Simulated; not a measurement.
# SrAl₂S₄ (Cccm):H_i (+1), one setting at a time

Aim: to see which settings move the highest mode of the displaced atoms of H_i in SrAl₂S₄ (Cccm) at charge +1, by how much and at what price.

Plane-wave PAW DFT at the zone centre of each supercell. After a relaxation a few atoms at the defect (those nearest to its light atom or its centre) are displaced, the others held, and the harmonic modes are solved. Times come from shared hosts of several kinds and count the displaced-atom runs alone. These are calculated values, not measurements.

The space group named is that of the starting entry; the relaxed host can have a higher one. Starting site of the defect: antibonding, by S. In the base set-up the atom that carries the highest mode (H) ends with S at 1.38, S at 2.66, Sr at 2.81, Al at 2.95, Al at 3.02 and S at 3.09 Å as nearest neighbours. The structures are local minima reached from one kind of start; other sites or distortions can lie lower, and none is compared here.

**1. Size of the cell**

Images of the defect overlap, and the zone centre samples the host's bands coarsely; both fade as cells grow, though unevenly, since the sampling depends on the cell's shape. All at PBEsol, 420 eV.

| host atoms (repeat) | highest modes (cm⁻¹) | highest lies on | atoms displaced | wall time × threads | note |
| --- | --- | --- | --- | --- | --- |
| 56 (11.8 Å) | 2351, 637, 489 | H57, share 0.97 | 7 | 1.8 min × 4 |  |
| 84 (10.4 Å) | 2306, 652, 500 | H85, share 0.97 | 5 | 3.1 min × 4 |  |
| 126 (10.4 Å) | 2262, 668, 513 | H127, share 0.97 | 5 | 13 min × 4 |  |

Over cells of 56 to 126 atoms the highest mode of the displaced atoms lies between 2262 and 2351 cm⁻¹, ends at 2262 and is still moving by 44 cm⁻¹ between the last two steps.

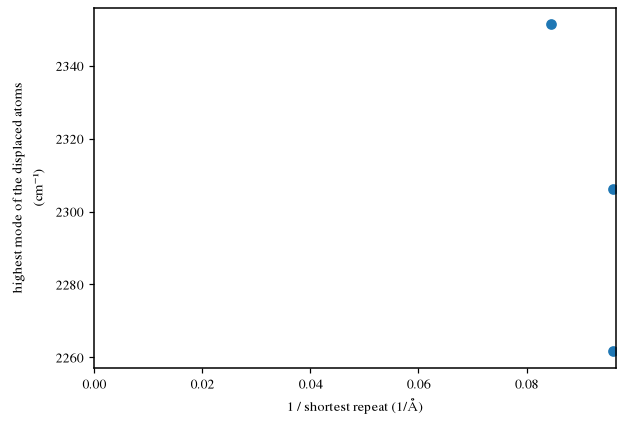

The highest mode of the displaced atoms against the inverse repeat of the cell.

**2. Plane-wave cutoff**

The host’s cell is kept, and all else is run anew at each cutoff; differences of energies settle sooner than total energies. 56 host atoms, PBEsol.

| cutoff (eV) | highest modes (cm⁻¹) | highest lies on | atoms displaced | wall time × threads | note |
| --- | --- | --- | --- | --- | --- |
| 280 | 2341, 635, 490 | H57, share 0.97 | 7 | 89 s × 4 |  |
| 340 | 2350, 638, 489 | H57, share 0.97 | 7 | 2.1 min × 4 |  |
| 420 | 2351, 637, 489 | H57, share 0.97 | 7 | 1.8 min × 4 |  |
| 520 | 2352, 637, 489 | H57, share 0.97 | 7 | 2.6 min × 4 |  |
| 700 | 2353, 637, 489 | H57, share 0.97 | 7 | 4.2 min × 4 |  |

Against the cutoff it is within about 10 cm⁻¹ of the last value from 340 eV on. The lowest cutoff compared, 280 eV, is off by 12 cm⁻¹.

**3. Functional**

Each functional has its own host cell and relaxed structures. 56 host atoms.

| functional | highest modes (cm⁻¹) | highest lies on | atoms displaced | wall time × threads | note |
| --- | --- | --- | --- | --- | --- |
| LDA | 2212, 683, 513 | H57, share 0.97 | 5 | 2.4 min × 4 |  |
| PBEsol | 2351, 637, 489 | H57, share 0.97 | 7 | 1.8 min × 4 |  |

The functionals span 140 cm⁻¹, from LDA (2212) to PBEsol (2351).

**4. Number of displaced atoms**

A local mode needs only the atoms that take part in it. 56 host atoms, PBEsol.

| asked for | highest modes (cm⁻¹) | highest lies on | atoms displaced | wall time × threads | note |
| --- | --- | --- | --- | --- | --- |
| 1 | 2314, 626, 464 | H57, share 1.00 | 1 | 17 s × 4 |  |
| 2 | 2351, 633, 471 | H57, share 0.97 | 2 | 30 s × 4 |  |
| 4 | 2351, 633, 472 | H57, share 0.97 | 4 | 57 s × 4 |  |
| 7 | 2351, 637, 489 | H57, share 0.97 | 7 | 1.8 min × 4 |  |
| 8 | 2351, 637, 489 | H57, share 0.97 | 8 | 1.8 min × 4 |  |
| 14 | 2351, 640, 507 | H57, share 0.97 | 14 | 3.1 min × 4 |  |

Against the number of displaced atoms the highest mode is within about 10 cm⁻¹ of the last value from 2 atoms on. The lower modes can settle later.

**5. Summary of results**

```yaml
highest_mode_of_the_displaced_atoms_largest_cell_compared_126_atoms_pbesol: 2262 cm⁻¹
spread_over_the_cutoffs: 12 cm⁻¹
spread_over_these_functionals: 140 cm⁻¹
```

In words: Among the rows shown, the highest mode of the displaced atoms spans, largest first: the local or semilocal functional (140 cm⁻¹), the cell (size and shape) (90 cm⁻¹), the number of displaced atoms (38 cm⁻¹) and the cutoff (12 cm⁻¹). Each range rests on a few rows, one of which can set it, so near ranges are not ranked by this. Harmonic modes with the far atoms held. The modes aren't set against the host's spectrum here; a mode inside it is discrete only because the far atoms are held. The number of displaced atoms differs between some rows, which moves the lower modes more than the highest.

Measured cost of this study's runs, whether or not they are used above, on shared hosts:

| run | level | formula | atoms | charge | k-mesh | cutoff | hardware | runs | wall time |
| --- | --- | --- | --- | --- | --- | --- | --- | --- | --- |
| relaxation of atoms | LDA | Sr8Al16HS32; SrAl2S4 | 28 to 57 | 0 to +1 | 1×1×1 to 1×1×2 | 420 eV | 4 threads of Arm Neoverse V1 | 2 | 6.6 to 68 s each |
| write-host-input (post-processing) | LDA | SrAl2S4 | 14 | 0 | – | – | 4 threads of Arm Neoverse V1 | 2 | 0.52 to 0.59 s each |
| SCF | LDA | Sr8Al16HS32; SrAl2S4 | 28 to 57 | 0 to +1 | 1×1×1 to 1×1×2 | 420 eV | 4 threads of Arm Neoverse V1 | 2 | 4.8 to 11 s each |
| SCF | LDA, spin-polarised | Sr8Al16HS32 | 57 | 0 | 1×1×1 | 420 eV | 4 threads of Arm Neoverse V1 | 1 | 23 s |
| SCF and bands | LDA | SrAl2S4 | 14 | 0 | 6×6×3 | 420 eV | 4 threads of Arm Neoverse V1 | 1 | 41 s |
| place-levels (post-processing) | LDA | Sr8Al16HS32 | 57 | 0 | – | – | 4 threads of Arm Neoverse V1 | 1 | 0.18 s |
| phonons of some atoms, from a saved state | LDA | Sr8Al16HS32 | 57 | +1 | 1×1×1 | 420 eV | 4 threads of Arm Neoverse V1 | 1 | 2.4 min |
| DFPT phonons | PBEsol | SrAl2S4 | 14 | 0 | 5×5×3 | 420 eV | 8 threads of Arm Neoverse V2 | 1 | 3.8 min |
| cell relaxation | LDA | SrAl2S4 | 14 | 0 | 6×6×3 | 420 eV | 4 threads of Intel Xeon 6975P-C (Granite Rapids) | 1 | 20 s |
| SCF | LDA | SrAl2S4 | 14 to 56 | 0 | 1×1×1 to 6×6×3 | 420 eV | 4 threads of Intel Xeon 6975P-C (Granite Rapids) | 2 | 2.8 to 3.1 s each |
| relaxation of atoms | LDA | SrAl2S4 | 56 | 0 | 1×1×1 | 420 eV | 4 threads of Intel Xeon 6975P-C (Granite Rapids) | 1 | 12 s |
| relaxation of atoms | PBEsol | Sr8Al16HS32; SrAl2S4 | 28 to 57 | 0 to +1 | 1×1×1 to 1×1×2 | 420 eV | 4 threads of AMD EPYC 9R45 (Zen 5) | 2 | 2.9 to 34 s each |
| SCF, from a saved state | PBEsol | Sr8Al16HS32 | 57 | +1 | 1×1×1 | 420 eV | 4 threads of AMD EPYC 9R45 (Zen 5) | 1 | 2.8 s |
| SCF, from a saved state | PBEsol, spin-polarised | Sr8Al16HS32 | 57 | 0 | 1×1×1 | 420 eV | 4 threads of AMD EPYC 9R45 (Zen 5) | 1 | 8.2 s |
| write-host-input (post-processing) | PBEsol | SrAl2S4 | 14 | 0 | – | – | 4 threads of AMD EPYC 9R45 (Zen 5) | 1 | 0.29 s |
| SCF | PBEsol | SrAl2S4 | 28 | 0 | 1×1×2 | 420 eV | 4 threads of AMD EPYC 9R45 (Zen 5) | 1 | 1.9 s |
| SCF and bands | PBEsol | SrAl2S4 | 14 | 0 | 6×6×3 | 420 eV | 4 threads of AMD EPYC 9R45 (Zen 5) | 1 | 16 s |
| place-levels (post-processing) | PBEsol | Sr8Al16HS32 | 57 | 0 | – | – | 4 threads of AMD EPYC 9R45 (Zen 5) | 1 | 0.1 s |
| phonons of some atoms, from a saved state | PBEsol | Sr8Al16HS32 | 57 | +1 | 1×1×1 | 420 eV | 4 threads of AMD EPYC 9R45 (Zen 5) | 5 | 17 s to 3.1 min each |
| cell relaxation | PBEsol | SrAl2S4 | 14 | 0 | 6×6×3 | 420 eV | 4 threads of Arm Neoverse V2 | 1 | 39 s |
| SCF | PBEsol | SrAl2S4 | 14 to 56 | 0 | 1×1×1 to 6×6×3 | 420 eV | 4 threads of Arm Neoverse V1 | 2 | 5.3 to 5.6 s each |
| relaxation of atoms | PBEsol | SrAl2S4 | 56 | 0 | 1×1×1 | 420 eV | 4 threads of Arm Neoverse V1 | 1 | 26 s |
| SCF | PBEsol | SrAl2S4 | 14 to 56 | 0 | 1×1×1 to 6×6×3 | 280 eV to 340 eV | 4 threads of Intel Xeon Platinum 8488C (Sapphire Rapids) | 6 | 1.9 to 3.1 s each |
| relaxation of atoms | PBEsol | SrAl2S4; Sr8Al16HS32; Sr18Al36HS72 | 14 to 127 | 0 to +1 | 1×1×1 to 3×3×1 | 280 eV to 420 eV | 4 threads of Intel Xeon Platinum 8488C (Sapphire Rapids) | 10 | 2.7 s to 5.7 min each |
| write-host-input (post-processing) | PBEsol | SrAl2S4 | 14 | 0 | – | – | 4 threads of Intel Xeon Platinum 8488C (Sapphire Rapids) | 5 | 0.44 to 0.76 s each |
| SCF, from a saved state | PBEsol | Sr8Al16HS32; Sr18Al36HS72 | 57 to 127 | +1 | 1×1×1 | 280 eV to 420 eV | 4 threads of Intel Xeon Platinum 8488C (Sapphire Rapids) | 3 | 2.6 to 33 s each |
| SCF, from a saved state | PBEsol, spin-polarised | Sr8Al16HS32; Sr18Al36HS72 | 57 to 127 | 0 | 1×1×1 | 280 eV to 420 eV | 4 threads of Intel Xeon Platinum 8488C (Sapphire Rapids) | 3 | 8.1 s to 1.7 min each |
| SCF and bands | PBEsol | SrAl2S4 | 14 | 0 | 3×3×1 to 6×6×3 | 280 eV to 420 eV | 4 threads of Intel Xeon Platinum 8488C (Sapphire Rapids) | 3 | 17 to 36 s each |
| phonons of some atoms, from a saved state | PBEsol | Sr8Al16HS32; Sr18Al36HS72 | 57 to 127 | +1 | 1×1×1 | 280 eV to 420 eV | 4 threads of Intel Xeon Platinum 8488C (Sapphire Rapids) | 3 | 89 s to 13 min each |
| SCF | PBEsol | SrAl2S4 | 14 to 126 | 0 | 1×1×1 to 6×6×3 | 420 eV to 520 eV | 4 threads of Intel Xeon 6975P-C (Granite Rapids) | 9 | 2.1 to 13 s each |
| relaxation of atoms | PBEsol | SrAl2S4; Sr12Al24HS48; Sr8Al16HS32 | 28 to 126 | 0 to +1 | 1×1×1 to 1×1×2 | 420 eV to 520 eV | 4 threads of Intel Xeon 6975P-C (Granite Rapids) | 11 | 3.3 to 93 s each |
| SCF, from a saved state | PBEsol | Sr12Al24HS48; Sr8Al16HS32 | 57 to 85 | +1 | 1×1×1 | 420 eV to 520 eV | 4 threads of Intel Xeon 6975P-C (Granite Rapids) | 3 | 3.1 to 6.2 s each |
| SCF, from a saved state | PBEsol, spin-polarised | Sr12Al24HS48; Sr8Al16HS32 | 57 to 85 | 0 | 1×1×1 | 420 eV to 520 eV | 4 threads of Intel Xeon 6975P-C (Granite Rapids) | 3 | 9.2 to 20 s each |
| write-host-input (post-processing) | PBEsol | SrAl2S4 | 14 | 0 | – | – | 4 threads of Intel Xeon 6975P-C (Granite Rapids) | 5 | 0.32 to 0.39 s each |
| SCF and bands | PBEsol | SrAl2S4 | 14 | 0 | 6×6×3 | 420 eV to 520 eV | 4 threads of Intel Xeon 6975P-C (Granite Rapids) | 3 | 21 to 31 s each |
| place-levels (post-processing) | PBEsol | Sr12Al24HS48; Sr8Al16HS32 | 57 to 85 | 0 | – | – | 4 threads of Intel Xeon 6975P-C (Granite Rapids) | 3 | 0.11 to 0.13 s each |
| phonons of some atoms, from a saved state | PBEsol | Sr12Al24HS48; Sr8Al16HS32 | 57 to 85 | +1 | 1×1×1 | 420 eV to 520 eV | 4 threads of Intel Xeon 6975P-C (Granite Rapids) | 3 | 1.8 to 3.1 min each |
| place-levels (post-processing) | PBEsol | Sr8Al16HS32; Sr18Al36HS72 | 57 to 127 | 0 | – | – | 4 threads of Intel Xeon Platinum 8488C (Sapphire Rapids) | 2 | 0.14 to 0.23 s each |
| SCF | PBEsol | SrAl2S4 | 14 to 56 | 0 | 1×1×1 to 6×6×3 | 700 eV | 4 threads of Intel Xeon Platinum 8559C (Emerald Rapids) | 3 | 4.7 to 6.2 s each |
| relaxation of atoms | PBEsol | SrAl2S4; Sr8Al16HS32 | 28 to 57 | 0 to +1 | 1×1×1 to 1×1×2 | 700 eV | 4 threads of Intel Xeon Platinum 8559C (Emerald Rapids) | 4 | 7.5 to 86 s each |
| write-host-input (post-processing) | PBEsol | SrAl2S4 | 14 | 0 | – | – | 4 threads of Intel Xeon Platinum 8559C (Emerald Rapids) | 2 | 0.4 to 0.45 s each |
| SCF, from a saved state | PBEsol | Sr8Al16HS32 | 57 | +1 | 1×1×1 | 700 eV | 4 threads of Intel Xeon Platinum 8559C (Emerald Rapids) | 1 | 6.9 s |
| SCF, from a saved state | PBEsol, spin-polarised | Sr8Al16HS32 | 57 | 0 | 1×1×1 | 700 eV | 4 threads of Intel Xeon Platinum 8559C (Emerald Rapids) | 1 | 23 s |
| SCF and bands | PBEsol | SrAl2S4 | 14 | 0 | 6×6×3 | 700 eV | 4 threads of Intel Xeon Platinum 8559C (Emerald Rapids) | 1 | 47 s |
| place-levels (post-processing) | PBEsol | Sr8Al16HS32 | 57 | 0 | – | – | 4 threads of Intel Xeon Platinum 8559C (Emerald Rapids) | 1 | 0.13 s |
| phonons of some atoms, from a saved state | PBEsol | Sr8Al16HS32 | 57 | +1 | 1×1×1 | 700 eV | 4 threads of Intel Xeon Platinum 8559C (Emerald Rapids) | 1 | 4.2 min |

Each time is that of one step. Some steps read the files of earlier runs, which need not all be listed here.

[Logs are printed without paths, hosts, clocks, repeated set-up lines and the standing remarks that a program may print on its own settings, such as how far it seeks lower states.]

[Hosts, paths, dates, database ids (printed as entryN), source tags and the programs' standing remarks are cut or masked in the printed files.]
